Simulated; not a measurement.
# GdCu2: Hubbard U from linear response

Wanted: U for Gd in GdCu2 without fitting to experiment.

Calculated with an electronic-structure code; functionals named at each step; plane waves, collinear spin, no spin–orbit coupling.

In doubt: warnings of the run leave room for a lower electronic state (in some of the runs), so energies may not be the lowest and differences between runs may mislead.

### Step 1. The starting structure

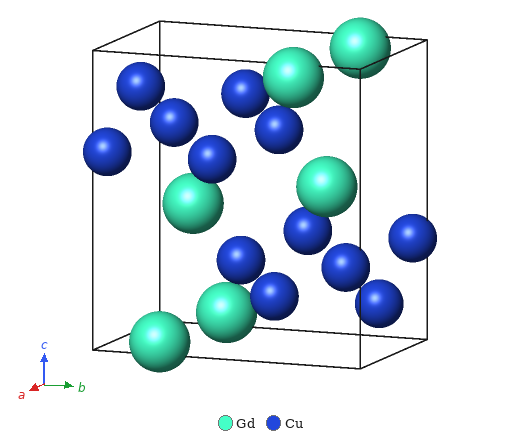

The cell as given, slightly off an axis (gadolinium teal, copper blue). This picture shows the conventional cell, with its axes. Some periodic images of atoms are drawn too.

The cell comes from a database of computed structures, and need not be the one that the compound takes in experiment.

### Step 2. The reference order

The response depends on the magnetic state, so a state is chosen first, with a typed U.

2 starts were run under PBE with U = 6.12 eV on Gd f; the lowest per atom is taken, and its run is shown. Energies are taken at zero occupation width.

File input.yaml:

```yaml
crystal:
  lattice:
    - [-2.151724835, 3.441156965, 3.63666221]
    - [2.151724835, -3.441156965, 3.63666221]
    - [2.151724835, 3.441156965, -3.63666221]
  atoms:
    - { symbol: Gd, position: [0.7066358, 0.9566358, 0.75], spin: 7.0 }
    - { symbol: Gd, position: [0.2933642, 0.0433642, 0.25], spin: 7.0 }
    - { symbol: Cu, position: [0.88900312, 0.33500907, 0.55399405] }
    - { symbol: Cu, position: [0.11099688, 0.66499093, 0.44600595] }
    - { symbol: Cu, position: [0.71898498, 0.66499093, 0.05399405] }
    - { symbol: Cu, position: [0.28101502, 0.33500907, 0.94600595] }
magnetization:
  spin_polarized: true
kpoints:
  mp_grid: { grid: [11, 11, 11] }
hamiltonian:
  xc: pbe
  hubbard: { sites: [{ species: Gd, l: f, u_eff: 6.12 }] }
scf:
  occupations: { method: fermi_dirac, width: 0.1 }
output:
  eigenvalues: true
```

Started as:

```bash
$ dft run input.yaml --threads 4 --pin off --max-ram 9216MiB --backend cpu --events-out ev --progress --plain --runs-dir out
```

Numbers of over 12 decimals in the logs are rounded to 6 here.

What it wrote:

```text
Gd: projections on atomic orbitals take those of the free atom [Kr 4d10] 4f7 5s2 5p6 5d1 6s2, of charge +0.00 (hamiltonian.pseudopotentials.projection_atoms); the dataset's partial waves leave at most 2.5e-4 of an orbital's norm unspanned inside its sphere
Cu: projections on atomic orbitals take those of the free atom [Ne] 3s2 3p6 3d10 4s1, of charge +0.00 (hamiltonian.pseudopotentials.projection_atoms); the dataset's partial waves leave at most 2.0e-6 of an orbital's norm unspanned inside its sphere
Engine: dft, aarch64-unknown-linux-gnu
Pseudopotentials: kind: paw
Pseudopotential: Gd, paw, valence charge 18, recommended cutoff 420 eV (normal), Gd.paw
Pseudopotential: Cu, paw, valence charge 19, recommended cutoff 420 eV (normal), Cu.paw
Functional definition: PBE
  parameter kappa = 0.804
  parameter beta = 0.066725
  exchange = pbe_x(kappa = kappa, mu = beta*pi^2/3)
  correlation = pbe_c(beta = beta)
Crystal: 6 atoms, lattice volume = 107.710 Å³
Basis set: ecut = 420 eV, 2117 PW (Γ)
Bands: 76, of which v1, the nominal top of the filled ones, is band 56 counted from 1 (55 counted from 0)
Symmetry: 8 space group operations
Space group: Imma (ITA 74), of the structure as read, at distance tolerance 4.8e-5 Å
Magnetic group: BNS 74.554 (UNI 652), of the structure as read, at distance tolerance 4.8e-5 Å
k-points: 216 of 1331
Non-local potential: Gd, projectors of the file, l = 0: 3, l = 1: 2, l = 2: 2, l = 3: 3
Non-local potential: Cu, projectors of the file, l = 0: 3, l = 1: 2, l = 2: 3, l = 3: 1
[...]
Absolute magnetization: 14.9225 μB (∫|ρ↑−ρ↓|, with the PAW one-centre terms)
Spin contamination: 0.0446 ħ² per cell (⟨S²⟩ above its minimum at these occupations)
Per-site moments (μB) at R_I (Å): [(7.126603, 1.219926), (7.126603, 1.219926), (-0.00422065, 1.023723), (-0.00422065, 1.023723), (-0.00422065, 1.023723), (-0.00422065, 1.023723)]
Free energy (F): -45166.357494 eV
Harris-Foulkes:  -45166.357494 eV  (|F-HF|=7.28e-11)
Internal energy: -45166.227827 eV  (E = F + TS)
E sigma→0 (E₀):  -45166.292660 eV
Entropy (-TS):   -0.129667 eV (-21.611 meV/atom)
Fermi energy:    15.087048 eV
--- Per-component energies (eV) ---
  E_band       = -1598.677007
  E_kinetic    = 2012.626991
  E_local      = -22545.128086  (includes V_loc(G=0)·N_el)
  E_nonlocal   = 2116.836948
  E_hartree    = 9913.259456
  E_xc         = -828.514674
  E_vxc        = -972.835355  (∫ρ·V_xc dr)
  E_hubbard    = 0.136009  (on-site DFT+U / exact-exchange correction)
  E_vhub       = -42.667358  (the Hubbard potential's part of the band-sum identity)
  E_paw        = -19537.338613  (= ΣΔE_a)
  E_vpaw       = -1994.025933  (= ΣTr[D̂ρ^β])
  E_aug_tail   = 0.001200  (compensation charges beyond the density's cutoff)
  E_ewald      = -16298.107059
  E_smearing   = -0.129667  (= −TS)
  E_closure    = 0.000000  (closes the sum)
  Σ components = -45166.357494   (vs F -45166.357494, Δ=0.00e0)
--- Band table (eV; the first three rows and the last of 432) ---
  k-point 0 ↑: bands = [... 52 lower, 12.1509, 12.2305, 12.3902, 12.4980, 12.5211, 12.7841, 12.8258, 13.2248, ... 16 higher]
  k-point 1 ↑: bands = [... 52 lower, 12.1487, 12.2140, 12.3933, 12.4844, 12.5376, 12.7736, 12.8040, 13.2116, ... 16 higher]
  k-point 2 ↑: bands = [... 52 lower, 12.1825, 12.2122, 12.3398, 12.5075, 12.5663, 12.7468, 12.7478, 13.1028, ... 16 higher]
  k-point 215 ↓: bands = [... 52 lower, 17.4923, 17.7962, 18.0935, 18.1098, 18.1388, 18.1967, 18.3151, 18.3234, ... 16 higher]
Occupation matrices written to <dir>
[key lines of the parts left out:]
SCF converged after 17 iterations
Magnetization: 14.8115 μB (63.4058 up, 48.5942 down)
```

Elapsed: 96 s, on 4 threads of Arm Neoverse V2, shared host; peak memory 2.8 GiB; 6.2 min of CPU time.

Reading the cycles: dr2 is the Hartree energy of the density residual (eV), the measure of convergence; HF is the Harris–Foulkes estimate of the energy, which meets the free energy F at convergence.

| start | atoms | final state | energy (meV an atom) |
| --- | --- | --- | --- |
| parallel ++ | 6 | ferromagnetic | 0.0 |
| compensated +− | 6 | antiferromagnetic | 1.5 |

Spin moment in the sphere by atom:

| atom | spin moment in the sphere (μB) |
| --- | --- |
| Gd1 | 7.13 |
| Gd2 | 7.13 |
| Cu3 | 0.00 |
| Cu4 | 0.00 |
| Cu5 | 0.00 |
| Cu6 | 0.00 |

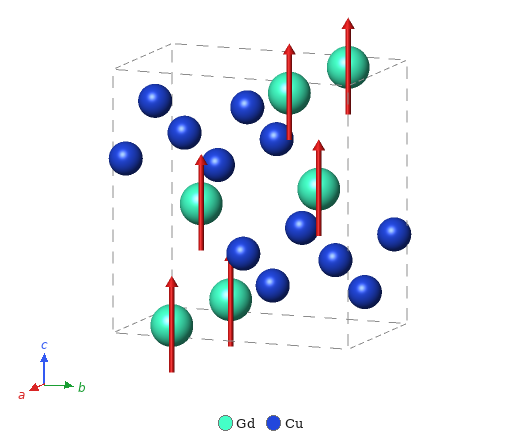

Spin moment in the sphere as arrows, the longest 7.13 μB. Up and down stand for the sign. Arrows give size and sign along the axis of quantisation, drawn up and down the page. Some periodic images of atoms are drawn too.

Spin density of the compensated +− start:

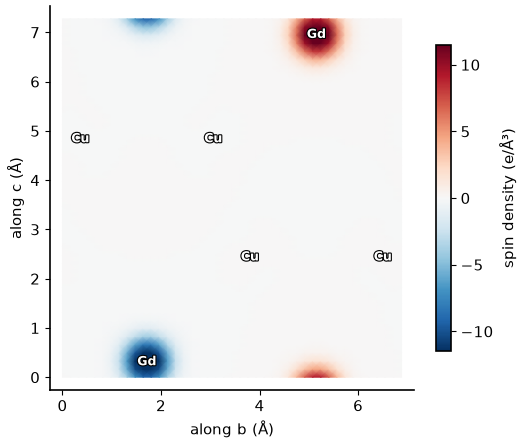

Spin density in the bc plane of the conventional cell at fractional x = 0.000, with atoms of Gd and Cu within 0.2 Å of it.

### Step 3. PBE

A run without U, to see what the plain functional makes of this start.

input.yaml, the sections that differ from step 2:

```yaml
crystal:
  lattice:
    - [-2.151724835, 3.441156965, 3.63666221]
    - [2.151724835, -3.441156965, 3.63666221]
    - [2.151724835, 3.441156965, -3.63666221]
  atoms:
    - { symbol: Gd, position: [0.7066358, 0.9566358, 0.75], spin: 7.8 }
    - { symbol: Gd, position: [0.2933642, 0.0433642, 0.25], spin: 7.8 }
    - { symbol: Cu, position: [0.88900312, 0.33500907, 0.55399405] }
    - { symbol: Cu, position: [0.11099688, 0.66499093, 0.44600595] }
    - { symbol: Cu, position: [0.71898498, 0.66499093, 0.05399405] }
    - { symbol: Cu, position: [0.28101502, 0.33500907, 0.94600595] }
hamiltonian:
  xc: pbe
# magnetization, kpoints, scf, output: as in step 2
```

What it wrote:

```text
Warning: where an SCF of this run starts from atoms to list the orders of its open shells, Gd (sites 0, 1, from 0) starts with 6.64 μB on its 4f shell and 0.64 μB on its 5d shell, in the place of the 7.80 μB that the deck gives it: its open shells can hold no more by Hund's first rule. To start from spheres of the given moment, type scf.initial_density.shell_occupations: []
[...]
Crystal: 6 atoms, lattice volume = 107.710 Å³
Basis set: ecut = 420 eV, 2117 PW (Γ)
Bands: 77, of which v1, the nominal top of the filled ones, is band 56 counted from 1 (55 counted from 0)
Symmetry: 8 space group operations
[...]
k-points: 216 of 1331
[...]
Starting moments: Σ|m| = 15.6 μB on 2 of 6 sites
[...]
SCF iter   1: F=—  HF=-45193.009206 eV  |F-HF|=—  |Δ(HF+E_count)|=         —  Δρ=3.37e-1 (↑3.37e-1 ↓3.30e-1)  dr2=4.00e2  dr2_m=4.29e-2  M=13.791 μB ∫|m|=14.338 μB  β_m=0.30  ethr=3.10e-3  ⟨swp⟩=5.5  Hψ=101022  notcnv=0  defer=430
[...]
SCF iter  16: F=-45166.695712 eV  HF=-45166.695712 eV  |F-HF|=5.14e-9  |Δ(HF+E_count)|=   2.07e-8  Δρ=1.17e-6 (↑9.21e-7 ↓1.17e-6)  dr2=4.51e-9  dr2_m=3.73e-11  M=14.361 μB ∫|m|=14.394 μB  ethr=8.93e-11  ⟨swp⟩=9.1  Hψ=110603  notcnv=0
SCF 1 converged in 16 iterations: F = -45166.695712 eV  dr2 = 4.51e-9
[...]
SCF converged after 16 iterations
Magnetization: 14.3613 μB (63.1806 up, 48.8194 down)
Absolute magnetization: 14.4046 μB (∫|ρ↑−ρ↓|, with the PAW one-centre terms)
[...]
Per-site moments (μB) at R_I (Å): [(6.973172, 1.219926), (6.973172, 1.219926), (-0.000678074, 1.023723), (-0.000678074, 1.023723), (-0.000678074, 1.023723), (-0.000678074, 1.023723)]
Free energy (F): -45166.695712 eV
[...]
Internal energy: -45166.543776 eV  (E = F + TS)
E sigma→0 (E₀):  -45166.619744 eV
Entropy (-TS):   -0.151937 eV (-25.323 meV/atom)
Fermi energy:    15.033340 eV
[...]
--- Band table (eV; the first three rows and the last of 432) ---
  k-point 0 ↑: bands = [... 52 lower, 12.1253, 12.1830, 12.3480, 12.4631, 12.4741, 12.7402, 12.7692, 13.1923, ... 17 higher]
  k-point 1 ↑: bands = [... 52 lower, 12.1166, 12.1703, 12.3521, 12.4495, 12.4924, 12.7302, 12.7504, 13.1769, ... 17 higher]
  k-point 2 ↑: bands = [... 52 lower, 12.1382, 12.1759, 12.3063, 12.4680, 12.5256, 12.6992, 12.7041, 13.1149, ... 17 higher]
  k-point 215 ↓: bands = [... 52 lower, 15.7198, 15.7276, 15.7477, 15.7648, 15.8054, 15.8447, 15.8455, 15.8570, ... 17 higher]
```

The job ended after 89 s (4 threads; peak memory 2.2 GiB).

Read from the output:

```
magnetization  : 14.36 μB
final state    : ferromagnetic
largest moment : 6.973 μB
```

### Step 4. PBE, one cell

The cheapest recipe shifts the site in the one cell.

input.yaml, as its differences from that of step 3:

```diff
@@ -15,5 +15,6 @@
 kpoints:
-  mp_grid: { grid: [11, 11, 11] }
+  mp_grid: { grid: [8, 8, 8] }
 hamiltonian:
   xc: pbe
+  hubbard: { sites: [{ species: Gd, l: f, u_eff: linear-response }] }
 scf:
```

What it wrote:

```text
[...]
davidson cushion auto → off  (block headroom 13 ≥ Hubbard manifold empty extent 7; pin scf.eigensolver.cushion to override)
LR-U cycle 1: input U_eff = [0.000, 0.000] eV
Crystal: 6 atoms, lattice volume = 107.710 Å³
Basis set: ecut = 420 eV, 2117 PW (Γ)
Bands: 77, of which v1, the nominal top of the filled ones, is band 56 counted from 1 (55 counted from 0)
Symmetry: 8 space group operations
[...]
k-points: 95 of 512
[...]
Starting moments: Σ|m| = 15.6 μB on 2 of 6 sites
[...]
SCF iter   1: F=—  HF=-45212.928200 eV  |F-HF|=—  |Δ(HF+E_count)|=         —  Δρ=8.56e-1 (↑5.99e-1 ↓8.56e-1)  dr2=2.18e3  dr2_m=6.06e1  M=2.592 μB ∫|m|=2.953 μB  β_m=0.30  ethr=1.00e-1  ⟨swp⟩=5.4  Hψ=39737  notcnv=0
[...]
SCF iter  10: F=—  HF=-45154.799589 eV  |F-HF|=—  |Δ(HF+E_count)|=    8.52e0  Δρ=3.17e-2 (↑1.58e-2 ↓3.17e-2)  dr2=2.61e0  dr2_m=7.33e-2  M=14.452 μB ∫|m|=14.520 μB  β_m=0.30  ethr=3.70e-3  ⟨swp⟩=3.0  Hψ=30343  notcnv=0
[...]
spin-set hold released at iteration 10 (site moments contracting): the magnetisation degrees of freedom join the quasi-Newton model from the next iteration; the mixer history was flushed
SCF iter  11: F=—  HF=-45161.238619 eV  |F-HF|=—  |Δ(HF+E_count)|=    6.44e0  Δρ=7.72e-3 (↑5.19e-3 ↓7.72e-3)  dr2=2.89e-1  dr2_m=3.01e-3  M=14.214 μB ∫|m|=14.277 μB  β_m=0.62  ethr=2.33e-3  ⟨swp⟩=3.3  Hψ=34062  notcnv=0  defer=15
[...]
SCF iter  28: F=-45166.697170 eV  HF=-45166.697170 eV  |F-HF|=7.28e-12  |Δ(HF+E_count)|=  7.28e-12  Δρ=3.92e-8 (↑3.55e-8 ↓3.92e-8)  dr2=4.31e-12  dr2_m=8.85e-14  M=14.366 μB ∫|m|=14.396 μB  ethr=3.13e-12 (applied; sched 1.00e-12)  ⟨swp⟩=2.0  Hψ=26784  notcnv=0
SCF 1 converged in 28 iterations: F = -45166.697170 eV  dr2 = 4.31e-12
[...]
Symmetry: 4 space group operations
k-points: 95 of 512 (time reversal used)
[...]
Starting moments: Σ|m| = 15.6 μB on 2 of 6 sites; this step starts from the density that it was given
[...]
SCF 2 converged in 13 iterations: F = -45166.608092 eV  dr2 = 2.61e-12
[...]
SCF 3 converged in 12 iterations: F = -45166.786265 eV  dr2 = 8.04e-12
[...]
LR-U cycle 1: largest |computed − input| of the U and V asked for = 4.8115 eV
LR-U result after 1 cycle(s), on one cell, whose images are shifted too, at d_alpha = 0.0125 eV:
  orbit [0, 1]: n₀ = 7.1269, χ₀ = -0.2487 eV⁻¹, χ = -0.1131 eV⁻¹, U = 4.811 eV (written back: yes)
Signs of the perturbation — the screened responses to the two lie 0.38 % off their mean on orbit [0, 1]
[...]
SCF 4 converged in 16 iterations: F = -45166.391060 eV  dr2 = 2.53e-9
SCF converged after 16 iterations
an eigenvalue changed by more than its tolerance at an iteration that met the thresholds in force, so the SCF went on 1 time: the last check found none over its tolerance
Magnetization: 14.7645 μB (63.3822 up, 48.6178 down)
Absolute magnetization: 14.8665 μB (∫|ρ↑−ρ↓|, with the PAW one-centre terms)
[...]
Per-site moments (μB) at R_I (Å): [(7.115392, 1.219926), (7.115392, 1.219926), (-0.00423198, 1.023723), (-0.00423198, 1.023723), (-0.00423198, 1.023723), (-0.00423198, 1.023723)]
Free energy (F): -45166.391060 eV
[...]
Internal energy: -45166.262812 eV  (E = F + TS)
E sigma→0 (E₀):  -45166.326936 eV
Entropy (-TS):   -0.128248 eV (-21.375 meV/atom)
Fermi energy:    15.080633 eV
[...]
--- Band table (eV; the first three rows and the last of 190) ---
  k-point 0 ↑: bands = [... 52 lower, 12.1484, 12.2271, 12.3872, 12.4954, 12.5177, 12.7811, 12.8216, 13.2227, ... 17 higher]
  k-point 1 ↑: bands = [... 52 lower, 12.1517, 12.2024, 12.3801, 12.4831, 12.5446, 12.7620, 12.7822, 13.1978, ... 17 higher]
  k-point 2 ↑: bands = [... 52 lower, 12.2006, 12.2824, 12.2921, 12.5315, 12.6045, 12.6918, 12.7225, 12.9246, ... 17 higher]
  k-point 94 ↓: bands = [... 52 lower, 17.4324, 17.4514, 17.4869, 17.5168, 17.5557, 17.5714, 17.6903, 17.7331, ... 17 higher]
Occupation matrices written to <dir>
```

It took 4.6 min on 4 threads; peak memory 2.3 GiB; 18 min of CPU time.

Bare and screened response, and U:

| site | electrons | χ₀ (1/eV) | χ (1/eV) | U (eV) |
| --- | --- | --- | --- | --- |
| Gd1 and 1 alike | 7.127 | -0.2487 | -0.1131 | 4.81 |

For Gd1 the on-site elements alone give 1/χ₀ − 1/χ = 4.82 eV, the inverses of the full matrices 4.79 eV, and the program reports 4.81 eV, after an interpolation towards a dense mesh that it makes on unshifted meshes and on single cells of several shells. The state, moments and gap printed next belong to the closing SCF at this U.

This step gave:

```
magnetization  : 14.76 μB
final state    : ferromagnetic
largest moment : 7.115 μB
```

U on Gd is 4.81 eV. All images of the site are shifted together here, so the value is not converged.

(Continued in part 2 of 2.)

[Logs and program files are shortened in this print: banners, set-up blocks, solver, clock and traceback lines can be left out without a mark of their own.]

[Logs are printed without paths, hosts, clocks, repeated set-up lines and the standing remarks that a program may print on its own settings, such as how far it seeks lower states.]

[Hosts, paths, dates, database ids (printed as entryN), source tags and the programs' standing remarks are cut or masked in the printed files.]

[Where a cell is said to come from a database of computed structures, the database is the Materials Project.]
